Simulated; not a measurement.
# Ta12NO: reference runs

How does Ta12NO come out in PBE? The cell is run as given.

Program: an electronic-structure code. These are calculated values, not measurements. Logs are shortened: lines on timing, memory, paths and dates and some standing lists are left out, and cuts for length are marked.

### Step 1. The cell of the first run

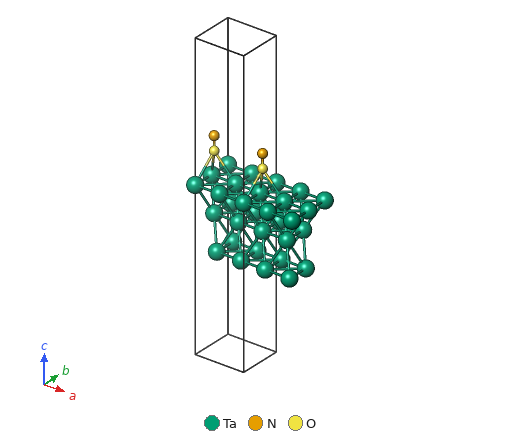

The structure, seen slightly off an axis (tantalum teal, nitrogen amber, oxygen yellow).

### Step 2. Single point, PBE

Input file input.yaml:

```yaml
crystal:
  lattice:
    - [5.9679812332, 0.0, 0.0]
    - [-2.9839906166, 5.1684233573, 0.0]
    - [0.0, 0.0, 24.032836272]
  atoms:
    - { symbol: Ta, position: [0.3333333333, 0.1666666667, 0.3328778971] }
    - { symbol: Ta, position: [0.3333333333, 0.6666666667, 0.3328778971] }
    - { symbol: Ta, position: [0.8333333333, 0.1666666667, 0.3328778971] }
    - { symbol: Ta, position: [0.8333333333, 0.6666666667, 0.3328778971] }
    - { symbol: Ta, position: [0.6666666667, 0.3333333333, 0.4342566153] }
    - { symbol: Ta, position: [0.6666666667, 0.8333333333, 0.4342566153] }
    - { symbol: Ta, position: [0.1666666667, 0.3333333333, 0.4342566153] }
    - { symbol: Ta, position: [0.1666666667, 0.8333333333, 0.4342566153] }
    - { symbol: Ta, position: [0.0, 0.5, 0.5356353335] }
    - { symbol: Ta, position: [0.0, 0.0, 0.5356353335] }
    - { symbol: Ta, position: [0.5, 0.5, 0.5356353335] }
    - { symbol: Ta, position: [0.5, 0.0, 0.5356353335] }
    - { symbol: "N", position: [0.1666666667, 0.3333333333, 0.679605024] }
    - { symbol: O, position: [0.1666666667, 0.3333333333, 0.6313377289] }
hamiltonian:
  xc: pbe
  pseudopotentials: { kind: paw }
kpoints:
  mp_grid: { grid: [5, 5, 1] }
scf:
  occupations: { method: fermi_dirac, width: 0.05 }
output:
  forces: true
  eigenvalues: true
  write_density: true
  write_potential: true
  elf: true
  volumetric_format: npy
efield:
  axis: 3
  dipole_correction: true
  ramp_width: 0.04
```

Potentials or basis: built-in PAW.

The run is started by

```sh
$ dft run input.yaml --threads 4 --pin off --max-ram 11264MiB --backend cpu --events-out ev --progress --plain --runs-dir out
```

The log of the run:

```text
Warning: RAYON_NUM_THREADS=4 ignored (pool sized by the plan → 4); use --threads N
Engine: dft, aarch64-unknown-linux-gnu
Pseudopotentials: kind: paw
Pseudopotential: Ta, paw, valence charge 13, recommended cutoff 420 eV (normal), Ta.paw
Pseudopotential: N, paw, valence charge 5, recommended cutoff 420 eV (normal), N.paw
Pseudopotential: O, paw, valence charge 6, recommended cutoff 420 eV (normal), O.paw
Functional definition: PBE
  parameter kappa = 0.804
  parameter beta = 0.06672455060314922
[... 61 lines left out ...]
--- Forces (eV/Å), atoms counted from 1 ---
  atom   1  Ta    -0.04838668     0.02793606     0.10634747
  atom   2  Ta     0.00000000    -0.05587213     0.10634747
  atom   3  Ta     0.04838668     0.02793606     0.10634747
  atom   4  Ta     0.00000000     0.00000000     0.10299974
  atom   5  Ta     0.00000000    -0.09223801     0.03401480
  atom   6  Ta    -0.07988046     0.04611901     0.03401480
  atom   7  Ta    -0.00000000     0.00000000    -0.01678922
  atom   8  Ta     0.07988046     0.04611901     0.03401480
  atom   9  Ta    -0.30028421     0.17336917     0.01168499
  atom  10  Ta    -0.00000000    -0.34673834     0.01168499
  atom  11  Ta     0.30028421     0.17336917     0.01168499
  atom  12  Ta    -0.00000000    -0.00000000    -0.30941727
  atom  13  N      0.00000000    -0.00000000     1.05183120
  atom  14  O     -0.00000000    -0.00000000    -1.28472174
  max |Σ_I F_I| component: 4.45e-5 eV/Å
--- Band table (eV; the first three rows and the last of 5) ---
  k-point 0: bands = ["-65.1213", "-65.0756", "-65.0667", "-65.0667", "-65.0262", "-65.0138", "-65.0138", "-65.0097", "-64.9990", "-64.9522", "-64.9499", "-64.9499", "-32.0407", "-32.0147", "-32.0147", "-31.9934", "-31.9570", "-31.9570", "-31.9560", "-31.8960", "-31.8832", "-31.8832", "-31.7245", "-31.6321", "-31.6321", "-31.6078", "-31.5369", "-31.5369", "-31.5357", "-31.3938", "-31.3916", "-31.3916", "-31.3269", "-31.3269", "-31.3138", "-31.3099", "-31.3036", "-31.3036", "-31.2671", "-31.2271", "-31.2261", "-31.2261", "-31.1776", "-31.1776", "-31.1286", "-31.1286", "-31.0766", "-31.0766", "-24.4061", "-10.3805", "-5.8676", "-5.8676", "-4.9052", "-4.6063", "-3.1126", "-2.1146", "-1.4205", "-1.4205", "-1.4155", "-1.2198", "-1.2198", "-1.2091", "-0.5164", "-0.5164", "-0.5119", "-0.2769", "-0.2769", "-0.2632", "0.9328", "0.9328", "0.9928", "2.0165", "2.2016", "2.2016", "2.2387", "2.5337", "2.5337", "2.5746", "2.6511", "2.7843", "2.9968", "2.9968", "3.0774", "3.0774", "3.2862", "3.3654", "3.3654", "3.4259", "3.4476", "3.4476", "3.5631", "3.5631", "3.7416", "3.7416", "3.9046", "4.4203", "4.4203", "4.7342", "5.1125", "5.1329", "5.1329"]
  k-point 1: bands = ["-65.1159", "-65.0708", "-65.0697", "-65.0667", "-65.0276", "-65.0190", "-65.0138", "-65.0106", "-64.9944", "-64.9555", "-64.9511", "-64.9499", "-32.0037", "-31.9774", "-31.9685", "-31.9520", "-31.9225", "-31.9222", "-31.9095", "-31.8559", "-31.8450", "-31.8188", "-31.7210", "-31.6609", "-31.6477", "-31.6283", "-31.5265", "-31.5263", "-31.5219", "-31.4267", "-31.4245", "-31.3850", "-31.3816", "-31.3720", "-31.3053", "-31.2995", "-31.2990", "-31.2871", "-31.2838", "-31.2672", "-31.2621", "-31.2445", "-31.2126", "-31.1983", "-31.1803", "-31.1478", "-31.1460", "-31.0901", "-24.4060", "-10.3788", "-5.8727", "-5.8682", "-4.7859", "-4.3751", "-2.7789", "-1.7509", "-1.6208", "-1.1996", "-1.1984", "-1.1436", "-0.9625", "-0.9555", "-0.4044", "-0.1805", "-0.1757", "-0.0684", "-0.0498", "-0.0389", "0.9898", "1.0028", "1.0634", "1.8664", "2.1327", "2.1786", "2.2107", "2.3468", "2.4154", "2.4575", "2.5366", "2.5444", "2.7588", "2.8182", "2.8545", "3.1106", "3.1677", "3.1957", "3.2643", "3.3576", "3.3629", "3.3967", "3.4534", "3.5565", "3.5624", "3.5846", "3.8030", "3.8838", "3.9720", "4.1076", "4.7373", "4.7718", "5.1572"]
  k-point 2: bands = ["-65.1024", "-65.0823", "-65.0667", "-65.0543", "-65.0350", "-65.0291", "-65.0138", "-65.0109", "-64.9824", "-64.9673", "-64.9513", "-64.9499", "-31.9315", "-31.8978", "-31.8926", "-31.8764", "-31.8511", "-31.8505", "-31.8033", "-31.7751", "-31.7630", "-31.7279", "-31.6913", "-31.6790", "-31.6518", "-31.6279", "-31.5223", "-31.5131", "-31.4952", "-31.4850", "-31.4736", "-31.4557", "-31.4480", "-31.4436", "-31.4102", "-31.3708", "-31.3678", "-31.3311", "-31.3229", "-31.2815", "-31.2684", "-31.2639", "-31.2578", "-31.2448", "-31.2295", "-31.1923", "-31.1725", "-31.1264", "-24.4060", "-10.3762", "-5.8797", "-5.8692", "-4.7303", "-3.5063", "-2.3865", "-1.9342", "-1.2092", "-0.8430", "-0.7486", "-0.7448", "-0.4202", "-0.4195", "-0.2543", "0.4404", "0.4476", "0.4988", "0.6953", "0.7040", "1.1287", "1.1496", "1.2567", "1.3016", "1.5744", "1.5951", "1.6502", "1.9197", "2.0066", "2.1660", "2.2263", "2.3612", "2.4986", "2.5366", "2.5426", "2.5747", "2.6619", "2.6686", "2.7576", "2.8467", "2.9318", "3.0166", "3.1895", "3.2612", "3.3609", "3.8154", "3.8187", "3.9522", "4.2048", "4.4951", "4.5254", "4.7568", "4.8133"]
  k-point 4: bands = ["-65.0946", "-65.0868", "-65.0698", "-65.0429", "-65.0405", "-65.0294", "-65.0252", "-65.0054", "-64.9737", "-64.9713", "-64.9602", "-64.9455", "-31.8902", "-31.8713", "-31.8550", "-31.8377", "-31.8240", "-31.8118", "-31.7627", "-31.7532", "-31.7445", "-31.7195", "-31.6889", "-31.6624", "-31.6228", "-31.5883", "-31.5842", "-31.5713", "-31.5407", "-31.5306", "-31.5013", "-31.4827", "-31.4502", "-31.4426", "-31.4376", "-31.3965", "-31.3343", "-31.3180", "-31.3131", "-31.3006", "-31.2970", "-31.2651", "-31.2618", "-31.2407", "-31.2322", "-31.2243", "-31.1843", "-31.1771", "-24.4060", "-10.3753", "-5.8788", "-5.8725", "-4.7225", "-2.7320", "-2.7156", "-1.6365", "-1.3066", "-1.2607", "-0.6054", "-0.1308", "-0.1078", "0.0156", "0.0416", "0.6523", "0.7140", "0.7451", "0.8280", "0.9614", "1.0081", "1.1322", "1.1632", "1.1934", "1.2447", "1.3119", "1.6046", "1.6800", "1.7424", "1.7990", "1.8526", "2.1082", "2.1149", "2.1773", "2.2202", "2.3308", "2.5139", "2.5871", "2.7103", "2.8169", "2.9798", "3.1896", "3.2380", "3.3622", "3.4993", "3.9139", "3.9577", "4.0349", "4.1264", "4.5213", "4.6314", "4.6450", "4.7023"]
```

Run time: 16 s. Hardware: 4 threads of Arm Neoverse V1, shared host; peak memory 1.7 GiB.

Results:

| Quantity | Value |
| --- | --- |
| Free energy | -120122.8855 eV |
| Largest force | 1.285 eV/Å |
| Band gap on the k mesh | none (metal or under the smearing width) |
| Work function of the upper face | 4.71 eV |
| Work function of the lower face | 4.71 eV |
| Dipole across the slab | -0.001 e·Å |

Forces on the atoms (eV/Å):
```
Ta  -0.048  0.028  0.106
Ta   0.000 -0.056  0.106
Ta   0.048  0.028  0.106
Ta   0.000  0.000  0.103
Ta   0.000 -0.092  0.034
Ta  -0.080  0.046  0.034
Ta   0.000  0.000 -0.017
Ta   0.080  0.046  0.034
Ta  -0.300  0.173  0.012
Ta   0.000 -0.347  0.012
Ta   0.300  0.173  0.012
Ta   0.000  0.000 -0.309
N    0.000  0.000  1.052
O    0.000  0.000 -1.285
```

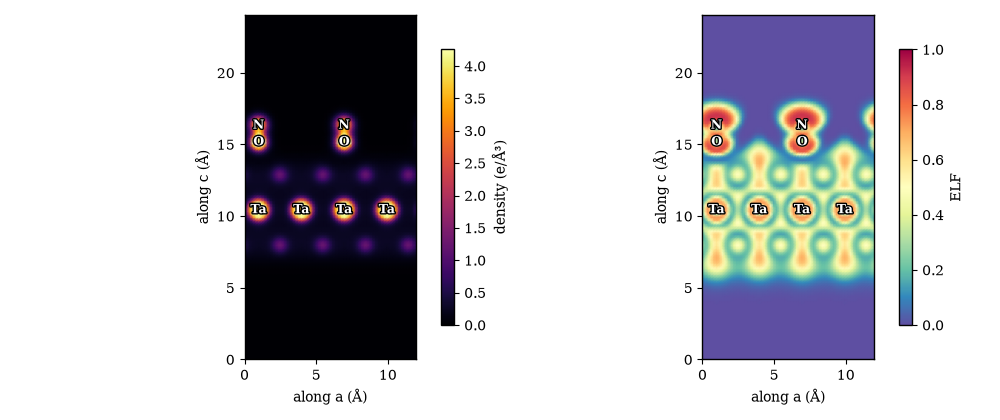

Density (left) and ELF (right) in the ac plane at y = 0.333 (fractional), which holds Ta and N and O. Only atoms in the plane are labelled; the density scale stops at 4.26 e/Å³. Both are smooth PAW fields of the valence electrons: close to the nuclei they are not physical.

The highest ELF values outside the cores: 0.92 beside N, off the lines to its neighbours, 0.7 Å from N; 0.87 beside O, off the lines to its neighbours, 0.6 Å from O; 0.82 on the O–N line, 0.5 Å from O.

Caveat: an odd number of electrons without spin polarisation forces a metal; a magnetic or distorted state may lie lower. The run has no spin-orbit coupling, so splittings on Ta are missing.
